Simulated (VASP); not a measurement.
# Band structure of PbS, by element

Galena (PbS), cubic, space group Fm3̄m (No. 225); a = 5.931 Å. Computed with LDA in VASP (a plane-wave cutoff of 350 eV and 8 × 8 × 8 k-points). The size of the dots shows how much of each state lies on each element, as shares of the weight projected on atoms.

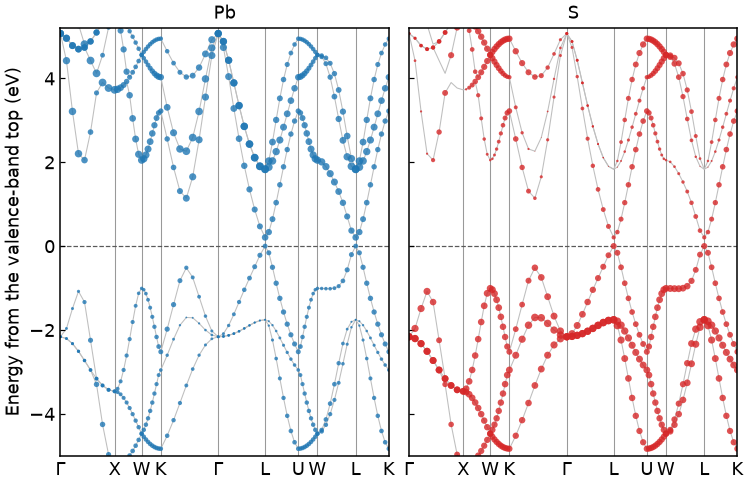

At the valence-band top, at L, 61 % of the weight lies on S and 39 % on Pb. At the conduction-band bottom, at L, 71 % of the weight lies on Pb and 29 % on S. Both band edges lie at L on this path. The gap is 0.21 eV and direct on this path, to within 0.01 eV. Spin–orbit coupling is left out; with Pb in the crystal it would split and shift some of these bands, gaps included.

Cost of the run (VASP, SCF and bands, LDA, PbS, 2 atoms, k-mesh 8×8×8, cutoff 350 eV): 17 s of wall time on 4 MPI ranks of Intel Xeon Platinum 8488C (Sapphire Rapids), shared host.
